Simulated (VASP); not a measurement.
# Band-edge properties of CsH, part 4 of 6

Aim: the gap of CsH, the masses at its band edges and their response to strain. The start is a computed cell from the Materials Project.

VASP 6.6.1, plane waves and PAW; the level of theory is named at each step.

So far, least gap on mesh and path (eV): step 3 (bands on a dense mesh, LDA) 2.27; step 5 (bands with spin-orbit coupling, LDA, spin-orbit coupling) 2.27.

### Step 8. Bands on the mesh of the strain series

Level of this step: LDA; plane waves and PAW (Cs_sv, H) (VASP).

The unstrained gap is taken on the mesh of the strained cells, so that mesh errors cancel.

Input file INCAR:

```
SYSTEM = CsH
PREC = Accurate
ENCUT = 400
EDIFF = 1E-06
NELM = 100
ISMEAR = 0
SIGMA = 0.02
LREAL = .FALSE.
ALGO = Normal
GGA = CA
NBANDS = 17
LORBIT = 11
LWAVE = .FALSE.
LCHARG = .FALSE.
KPAR = 4
ISIF = 2
```

Input file POSCAR:

```
CsH
1.0
    3.8184090000      0.0000000000      0.0000000000
    0.0000000000      3.8184090000      0.0000000000
    0.0000000000      0.0000000000      3.8184090000
Cs H
1 1
Direct
    0.0000000000      0.0000000000      0.0000000000
    0.5000000000      0.5000000000      0.5000000000
```

Input file KPOINTS:

```
Automatic mesh
0
Gamma
8 8 8
0 0 0
```

Input file KPOINTS_OPT:

```
Line mode
16
Line-mode
Reciprocal
  0.00000000   0.00000000   0.00000000 GAMMA
  0.00000000   0.50000000   0.00000000 X

  0.00000000   0.50000000   0.00000000 X
  0.50000000   0.50000000   0.00000000 M

  0.50000000   0.50000000   0.00000000 M
  0.00000000   0.00000000   0.00000000 GAMMA

  0.00000000   0.00000000   0.00000000 GAMMA
  0.50000000   0.50000000   0.50000000 R

  0.50000000   0.50000000   0.50000000 R
  0.00000000   0.50000000   0.00000000 X

  0.50000000   0.50000000   0.00000000 M
  0.50000000   0.50000000   0.50000000 R
```

PAW data sets: Cs_sv and H (LDA family, release 64).

Started as:

```console
mpirun -np 4 vasp_std
```

The log of the run:

```text
[... set-up lines as in an earlier step ...]
 entering main loop
       N       E                     dE             d eps       ncg     rms          rms(c)
DAV:   1     0.334095641608E+02    0.33410E+02   -0.36449E+03  1190   0.416E+02
DAV:   2    -0.356395401377E+01   -0.36974E+02   -0.34943E+02  1652   0.848E+01
DAV:   3    -0.558803089443E+01   -0.20241E+01   -0.20204E+01  1404   0.199E+01
DAV:   4    -0.559736632498E+01   -0.93354E-02   -0.93350E-02  1496   0.152E+00
DAV:   5    -0.559739458356E+01   -0.28259E-04   -0.28258E-04  1396   0.894E-02    0.323E+00
DAV:   6    -0.502740112398E+01    0.56999E+00   -0.46915E-01  1314   0.187E+00    0.129E+00
DAV:   7    -0.490090770361E+01    0.12649E+00   -0.34589E-01  1346   0.157E+00    0.478E-01
DAV:   8    -0.490579780143E+01   -0.48901E-02   -0.34780E-02  1313   0.550E-01    0.175E-01
DAV:   9    -0.490358372403E+01    0.22141E-02   -0.39963E-03  1315   0.176E-01    0.258E-02
DAV:  10    -0.490361197651E+01   -0.28252E-04   -0.38729E-04  1425   0.607E-02    0.208E-02
DAV:  11    -0.490361353881E+01   -0.15623E-05   -0.10493E-05  1337   0.779E-03    0.545E-03
DAV:  12    -0.490361213779E+01    0.14010E-05   -0.27985E-06  1328   0.433E-03    0.275E-03
DAV:  13    -0.490361218684E+01   -0.49043E-07   -0.22334E-07   691   0.174E-03
   1 F= -.49036122E+01 E0= -.49036122E+01  d E =-.462756E-18
 Start KPOINTS_OPT (optional k-point list driver)
k-point batch [1-35\96]
       N       E                     dE             ncg
DAV:   1    -0.167944338130E+04   -0.83736E+04     1190
DAV:   2    -0.303662405667E+04   -0.13572E+04     1596
DAV:   3    -0.311424460304E+04   -0.77621E+02     1354
DAV:   4    -0.311461843335E+04   -0.37383E+00     1456
DAV:   5    -0.311461964204E+04   -0.12087E-02     1388
DAV:   6    -0.311461964884E+04   -0.68074E-05     1491
DAV:   7    -0.311461964890E+04   -0.56286E-07     1086
[...]
k-point batch [71-96\96]
       N       E                     dE             ncg
DAV:   1     0.167504980770E+04   -0.96021E+04      884
DAV:   2     0.743761165163E+03   -0.93129E+03     1235
DAV:   3     0.694535914389E+03   -0.49225E+02     1017
DAV:   4     0.694313031276E+03   -0.22288E+00     1085
DAV:   5     0.694312293391E+03   -0.73788E-03     1026
DAV:   6     0.694312289429E+03   -0.39616E-05     1079
DAV:   7     0.694312289400E+03   -0.29416E-07      800
```

Wall time 13 s (4 MPI ranks of AMD EPYC 7R43, shared host); peak memory 0.51 GiB; 48 s of CPU time.

Parts of OUTCAR (step 8):

```text
   k-points           NKPTS =     35   k-points in BZ     NKDIM =     35   number of bands    NBANDS=     17

   NELECT =      10.0000    total number of electrons

 E-fermi :   0.7841

 k-point     1 :       0.0000    0.0000    0.0000
  band No.  band energies     occupation
      1     -21.2043      2.00000
      2      -7.2640      2.00000
      3      -7.2640      2.00000
      4      -7.2640      2.00000
      5      -1.4669      2.00000
      6       3.7239      0.00000
      7       3.7239      0.00000
      8       7.6327      0.00000
      9       9.9470      0.00000
     10       9.9470      0.00000
    ...

  Total       -0.6886499     -0.6886499     -0.6886499      0.0000000      0.0000000     -0.0000000
  in kB      -19.8180875    -19.8180875    -19.8180875      0.0000000      0.0000000     -0.0000000
  external PRESSURE =     -19.8180875 kB  Pullay stress =       0.0000000 kB

  FREE ENERGIE OF THE ION-ELECTRON SYSTEM (eV)
  ---------------------------------------------------
  free  energy   TOTEN  =        -4.9036121868 eV

  energy  without entropy=       -4.9036121868  energy(sigma->0) =       -4.90361219

[... 9 parts as in an earlier step ...]

[... 8 further parts left out ...]
```

Numbers from this step:

| Property | Result |
| --- | --- |
| SCF cycles | 13 |
| bands | 17 |
| irreducible k-points | 35 |
| free energy (TOTEN) | -4.904 eV |
| Fermi energy | 0.7841 eV |
| pressure | -1.982 GPa |
| least gap on mesh and path | 2.268 eV |
| least direct gap on mesh and path | 2.439 eV |

The electronic bands at the labelled points (eV, zero at the valence-band top; v1 is the highest filled band, c1 the lowest empty one):

```tsv
point	v4	v3	v2	v1	c1	c2	c3	c4
Γ	-7.94	-7.94	-7.94	-2.14	3.05	3.05	6.96	9.28
X	-9.50	-7.78	-7.78	-0.28	2.27	3.85	5.86	5.86
M	-9.18	-9.18	-7.63	-1.35	4.09	6.19	6.52	6.52
Γ	-7.94	-7.94	-7.94	-2.14	3.05	3.05	6.96	9.28
R	-8.94	-8.94	-8.94	0.00	2.44	2.44	2.44	11.25
X	-9.50	-7.78	-7.78	-0.28	2.27	3.85	5.86	5.86
jump to M	-9.18	-9.18	-7.63	-1.35	4.09	6.19	6.52	6.52
R	-8.94	-8.94	-8.94	0.00	2.44	2.44	2.44	11.25
```

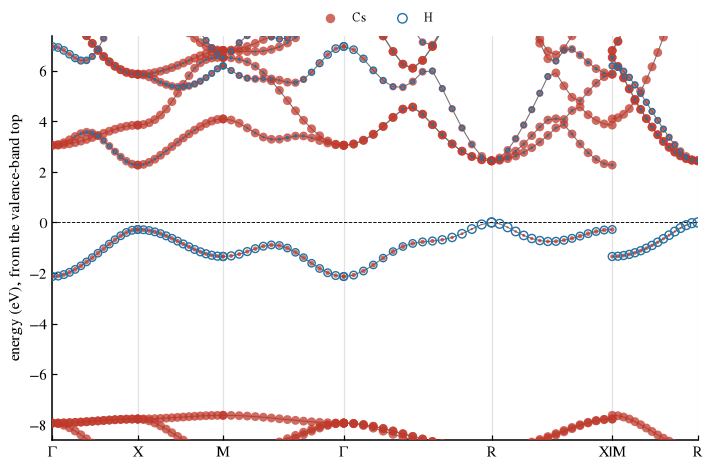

Electronic bands along the path; dots are coloured as in the legend, and their area grows with the weight.

The path shows an indirect gap of 2.27 eV (valence top at R, conduction bottom at X). The least direct gap is 2.44 eV.

### Step 9. Strained cell, atoms relaxed, strain hydrostatic -0.5 %

Strain can move atoms inside the cell where symmetry leaves them free, so a relaxation comes before the gap is read.

Changes to INCAR since step 8:

```diff
@@ -10,3 +10,3 @@
 GGA = CA
-NBANDS = 17
+NBANDS = 11
 LORBIT = 11
@@ -15,2 +15,5 @@
 KPAR = 4
+IBRION = 2
+NSW = 30
 ISIF = 2
+EDIFFG = -0.003
```

Input file POSCAR:

```
CsH
1.0
    3.7993169550      0.0000000000      0.0000000000
    0.0000000000      3.7993169550      0.0000000000
    0.0000000000      0.0000000000      3.7993169550
Cs H
1 1
Direct
    0.0000000000      0.0000000000      0.0000000000
    0.5000000000      0.5000000000      0.5000000000
```

KPOINTS is that of step 8.

Started as:

```console
mpirun -np 4 vasp_std
```

The log of the run:

```text
[... set-up lines as in an earlier step ...]
 entering main loop
       N       E                     dE             d eps       ncg     rms          rms(c)
DAV:   1     0.370551312820E+02    0.37055E+02   -0.37246E+03   770   0.632E+02
DAV:   2    -0.304716199793E+01   -0.40102E+02   -0.37632E+02   985   0.112E+02
DAV:   3    -0.559050418080E+01   -0.25433E+01   -0.25397E+01   931   0.301E+01
DAV:   4    -0.560774461183E+01   -0.17240E-01   -0.17239E-01   863   0.283E+00
DAV:   5    -0.560780378594E+01   -0.59174E-04   -0.59174E-04   938   0.176E-01    0.324E+00
DAV:   6    -0.503568817295E+01    0.57212E+00   -0.59815E-01   850   0.292E+00    0.130E+00
DAV:   7    -0.491014402338E+01    0.12554E+00   -0.49942E-01   854   0.254E+00    0.500E-01
DAV:   8    -0.491637187243E+01   -0.62278E-02   -0.45784E-02   830   0.890E-01    0.229E-01
DAV:   9    -0.491276506209E+01    0.36068E-02   -0.74879E-03   839   0.329E-01    0.338E-02
DAV:  10    -0.491281182433E+01   -0.46762E-04   -0.81219E-04   857   0.115E-01    0.190E-02
DAV:  11    -0.491281160525E+01    0.21907E-06   -0.23012E-05   818   0.177E-02    0.667E-03
DAV:  12    -0.491281052698E+01    0.10783E-05   -0.44287E-06   884   0.836E-03    0.282E-03
DAV:  13    -0.491281054712E+01   -0.20137E-07   -0.26915E-07   423   0.259E-03
   1 F= -.49128105E+01 E0= -.49128105E+01  d E =-.491281E+01
 curvature:   0.00 expect dE= 0.000E+00 dE for cont linesearch  0.000E+00
 trial: gam= 0.00000 g(F)=  0.000E+00 g(S)=  0.000E+00 ort = 0.000E+00 (trialstep = 0.100E+01)
 search vector abs. value=  0.100E-09
 reached required accuracy - stopping structural energy minimisation
```

Run time: 4.4 s. Hardware: 4 MPI ranks; peak memory 0.42 GiB; 15 s of CPU time.

From OUTCAR (step 9):

```text
   ENCUT  =  400.0 eV  29.40 Ry    5.42 a.u.   6.20  6.20  6.20*2*pi/ulx,y,z

   NELECT =      10.0000    total number of electrons

 E-fermi :   0.8792

 k-point     1 :       0.0000    0.0000    0.0000
  band No.  band energies     occupation
      1     -21.1380      2.00000
      2      -7.1688      2.00000
      3      -7.1688      2.00000
      4      -7.1688      2.00000
      5      -1.4194      2.00000
      6       3.7823      0.00000
      7       3.7823      0.00000
      8       7.8108      0.00000
      9      10.0995      0.00000
     10      10.0995      0.00000
    ...

  Total       -0.6283350     -0.6283350     -0.6283350      0.0000000      0.0000000     -0.0000000
  in kB      -18.3563061    -18.3563061    -18.3563061      0.0000000      0.0000000     -0.0000000
  external PRESSURE =     -18.3563061 kB  Pullay stress =       0.0000000 kB

 POSITION                                       TOTAL-FORCE (eV/Angst)
 -----------------------------------------------------------------------------------
      0.00000      0.00000      0.00000         0.000000      0.000000      0.000000
      1.89966      1.89966      1.89966         0.000000      0.000000      0.000000
 -----------------------------------------------------------------------------------
    total drift:                                0.000000      0.000000      0.000000

  FREE ENERGIE OF THE ION-ELECTRON SYSTEM (eV)
  ---------------------------------------------------
  free  energy   TOTEN  =        -4.9128105471 eV

  energy  without entropy=       -4.9128105471  energy(sigma->0) =       -4.91281055

[... 6 parts as in an earlier step ...]

[... 11 further parts left out ...]
```

CONTCAR:

```
CsH
   1.00000000000000
     3.7993169550000001    0.0000000000000000    0.0000000000000000
     0.0000000000000000    3.7993169550000001    0.0000000000000000
     0.0000000000000000    0.0000000000000000    3.7993169550000001
  Cs              H
     1     1
Direct
     0.0000000000000000    0.0000000000000000    0.0000000000000000
     0.5000000000000000    0.5000000000000000    0.5000000000000000
```

The forces vanish from the start, and no atom moves.

Numbers from this step:

- bands: 11
- free energy (TOTEN): -4.913 eV
- Fermi energy: 0.8792 eV
- pressure: -1.836 GPa
- gap on the k-mesh: 2.299 eV
- least direct gap on the k-mesh: 2.428 eV

### Step 10. Bands of the strained cell, strain hydrostatic -0.5 %

The gap is read at the strained, relaxed geometry.

Changes to INCAR since step 9:

```diff
@@ -10,3 +10,3 @@
 GGA = CA
-NBANDS = 11
+NBANDS = 17
 LORBIT = 11
@@ -15,5 +15,2 @@
 KPAR = 4
-IBRION = 2
-NSW = 30
 ISIF = 2
-EDIFFG = -0.003
```

POSCAR is that of step 9.

KPOINTS is that of step 9.

KPOINTS_OPT is that of step 8.

Started as:

```console
mpirun -np 4 vasp_std
```

The log of the run:

```text
[... set-up lines as in an earlier step ...]
 entering main loop
       N       E                     dE             d eps       ncg     rms          rms(c)
DAV:   1     0.319188503398E+02    0.31919E+02   -0.35316E+03  1190   0.410E+02
DAV:   2    -0.362527538553E+01   -0.35544E+02   -0.33792E+02  1652   0.859E+01
DAV:   3    -0.559859366135E+01   -0.19733E+01   -0.19686E+01  1397   0.194E+01
DAV:   4    -0.560777635780E+01   -0.91827E-02   -0.91822E-02  1533   0.148E+00
DAV:   5    -0.560780388435E+01   -0.27527E-04   -0.27526E-04  1389   0.865E-02    0.324E+00
DAV:   6    -0.503723723438E+01    0.57057E+00   -0.46408E-01  1313   0.189E+00    0.129E+00
DAV:   7    -0.491009457835E+01    0.12714E+00   -0.34443E-01  1360   0.158E+00    0.473E-01
DAV:   8    -0.491481893889E+01   -0.47244E-02   -0.34553E-02  1326   0.554E-01    0.167E-01
DAV:   9    -0.491278424943E+01    0.20347E-02   -0.36899E-03  1337   0.172E-01    0.254E-02
DAV:  10    -0.491281079033E+01   -0.26541E-04   -0.37360E-04  1374   0.601E-02    0.213E-02
DAV:  11    -0.491281177945E+01   -0.98912E-06   -0.12104E-05  1340   0.823E-03    0.540E-03
DAV:  12    -0.491281048696E+01    0.12925E-05   -0.26392E-06  1312   0.423E-03    0.290E-03
DAV:  13    -0.491281053796E+01   -0.50997E-07   -0.21153E-07   682   0.178E-03
   1 F= -.49128105E+01 E0= -.49128105E+01  d E =-.729825E-52
 Start KPOINTS_OPT (optional k-point list driver)
k-point batch [1-35\96]
       N       E                     dE             ncg
DAV:   1    -0.160344797326E+04   -0.85891E+04     1190
DAV:   2    -0.300832114108E+04   -0.14049E+04     1612
DAV:   3    -0.308820457385E+04   -0.79883E+02     1339
DAV:   4    -0.308859272427E+04   -0.38815E+00     1443
DAV:   5    -0.308859396240E+04   -0.12381E-02     1341
DAV:   6    -0.308859396927E+04   -0.68756E-05     1495
DAV:   7    -0.308859396933E+04   -0.57243E-07     1078
[...]
k-point batch [71-96\96]
       N       E                     dE             ncg
DAV:   1     0.182320882366E+04   -0.96010E+04      884
DAV:   2     0.933545711775E+03   -0.88966E+03     1278
DAV:   3     0.888418770228E+03   -0.45127E+02     1005
DAV:   4     0.888220557527E+03   -0.19821E+00     1094
DAV:   5     0.888219906668E+03   -0.65086E-03      994
DAV:   6     0.888219903211E+03   -0.34563E-05     1057
DAV:   7     0.888219903180E+03   -0.31688E-07      761
```

Wall time 12 s (4 MPI ranks); peak memory 0.5 GiB; 47 s of CPU time.

Parts of OUTCAR (step 10):

```text
   NELECT =      10.0000    total number of electrons

 E-fermi :   0.9400

 k-point     1 :       0.0000    0.0000    0.0000
  band No.  band energies     occupation
      1     -21.1379      2.00000
      2      -7.1687      2.00000
      3      -7.1687      2.00000
      4      -7.1687      2.00000
      5      -1.4194      2.00000
      6       3.7824      0.00000
      7       3.7824      0.00000
      8       7.8107      0.00000
      9      10.0995      0.00000
     10      10.0995      0.00000
    ...

  Total       -0.6290055     -0.6290055     -0.6290055     -0.0000000      0.0000000      0.0000000
  in kB      -18.3758928    -18.3758928    -18.3758928     -0.0000000      0.0000000      0.0000000
  external PRESSURE =     -18.3758928 kB  Pullay stress =       0.0000000 kB

 POSITION                                       TOTAL-FORCE (eV/Angst)
 -----------------------------------------------------------------------------------
      0.00000      0.00000      0.00000         0.000000      0.000000      0.000000
      1.89966      1.89966      1.89966         0.000000      0.000000      0.000000
 -----------------------------------------------------------------------------------
    total drift:                                0.000000      0.000000     -0.000000

  FREE ENERGIE OF THE ION-ELECTRON SYSTEM (eV)
  ---------------------------------------------------
  free  energy   TOTEN  =        -4.9128105380 eV

  energy  without entropy=       -4.9128105380  energy(sigma->0) =       -4.91281054

[... 9 parts as in an earlier step ...]

[... 8 further parts left out ...]
```

This step gave:

```yaml
bands: 17
fermi_energy: 0.94 eV
pressure: -1.838 GPa
least_gap_on_mesh_and_path: 2.299 eV
least_direct_gap_on_mesh_and_path: 2.428 eV
```

Electronic bands along the path, in eV, zero at the valence-band top; v1 is the highest filled band, c1 the lowest empty one:

```tsv
point	v4	v3	v2	v1	c1	c2	c3	c4
Γ	-7.90	-7.90	-7.90	-2.15	3.05	3.05	7.08	9.37
X	-9.52	-7.73	-7.73	-0.26	2.30	3.86	5.90	5.90
M	-9.19	-9.19	-7.58	-1.38	4.13	6.25	6.60	6.60
Γ	-7.90	-7.90	-7.90	-2.15	3.05	3.05	7.08	9.37
R	-8.94	-8.94	-8.94	0.00	2.43	2.43	2.43	11.42
X	-9.52	-7.73	-7.73	-0.26	2.30	3.86	5.90	5.90
jump to M	-9.19	-9.19	-7.58	-1.38	4.13	6.25	6.60	6.60
R	-8.94	-8.94	-8.94	0.00	2.43	2.43	2.43	11.42
```

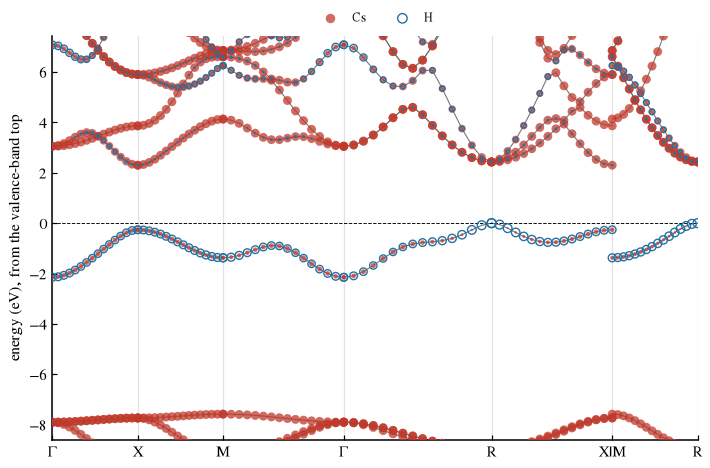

Electronic bands along the path; dots are coloured as in the legend, and their area grows with the weight.

For the least gap on mesh and path, step 8 gave 2.27 eV; this run, with strain hydrostatic -0.5 %, gives 2.30 eV.

### Step 11. Strained cell, atoms relaxed, strain hydrostatic 0.5 %

Changes to INCAR since step 10:

```diff
@@ -10,3 +10,3 @@
 GGA = CA
-NBANDS = 17
+NBANDS = 11
 LORBIT = 11
@@ -15,2 +15,5 @@
 KPAR = 4
+IBRION = 2
+NSW = 30
 ISIF = 2
+EDIFFG = -0.003
```

Input file POSCAR:

```
CsH
1.0
    3.8375010450      0.0000000000      0.0000000000
    0.0000000000      3.8375010450      0.0000000000
    0.0000000000      0.0000000000      3.8375010450
Cs H
1 1
Direct
    0.0000000000      0.0000000000      0.0000000000
    0.5000000000      0.5000000000      0.5000000000
```

KPOINTS is that of step 10.

Started as:

```console
mpirun -np 4 vasp_std
```

The log of the run:

```text
[... set-up lines as in an earlier step ...]
 entering main loop
       N       E                     dE             d eps       ncg     rms          rms(c)
DAV:   1     0.364527036766E+02    0.36453E+02   -0.38175E+03   778   0.634E+02
DAV:   2    -0.295979311804E+01   -0.39412E+02   -0.37533E+02   954   0.108E+02
DAV:   3    -0.556866575907E+01   -0.26089E+01   -0.26046E+01   920   0.304E+01
DAV:   4    -0.558623407181E+01   -0.17568E-01   -0.17567E-01   852   0.300E+00
[...]
DAV:  11    -0.489358403274E+01   -0.11250E-05   -0.20605E-05   824   0.171E-02    0.674E-03
DAV:  12    -0.489358264311E+01    0.13896E-05   -0.50919E-06   890   0.864E-03    0.266E-03
DAV:  13    -0.489358267963E+01   -0.36517E-07   -0.35015E-07   445   0.266E-03
   1 F= -.48935827E+01 E0= -.48935827E+01  d E =-.489358E+01
[...]
reached required accuracy - stopping structural energy minimisation
```

Elapsed: 4.2 s, on 4 MPI ranks; peak memory 0.44 GiB; 14 s of CPU time.

Parts of OUTCAR (step 11):

```text
  Total       -0.7448415     -0.7448415     -0.7448415      0.0000000     -0.0000000      0.0000000
  in kB      -21.1168410    -21.1168410    -21.1168410      0.0000000     -0.0000000      0.0000000
  external PRESSURE =     -21.1168410 kB  Pullay stress =       0.0000000 kB

 POSITION                                       TOTAL-FORCE (eV/Angst)
 -----------------------------------------------------------------------------------
      0.00000      0.00000      0.00000         0.000000      0.000000      0.000000
      1.91875      1.91875      1.91875         0.000000      0.000000      0.000000
 -----------------------------------------------------------------------------------
    total drift:                                0.000000      0.000000      0.000000

  FREE ENERGIE OF THE ION-ELECTRON SYSTEM (eV)
  ---------------------------------------------------
  free  energy   TOTEN  =        -4.8935826796 eV

  energy  without entropy=       -4.8935826796  energy(sigma->0) =       -4.89358268

[... 2 parts as in an earlier step ...]

[... 2 further parts left out ...]
[key lines of the parts left out:]
E-fermi :   0.7794
```

The forces vanish from the start, and no atom moves.

(Continued in part 5 of 6.)

[Lines on the potential files, build, host, timing and source positions are cut from VASP's logs without a mark.]

[Logs are printed without paths, hosts, clocks, repeated set-up lines and the standing remarks that a program may print on its own settings, such as how far it seeks lower states.]

[Hosts, paths, dates, database ids (printed as entryN), source tags and the programs' standing remarks are cut or masked in the printed files.]

[In band tables of VASP the shares of atoms and orbitals are scaled to a sum of 1 inside the atoms' spheres.]
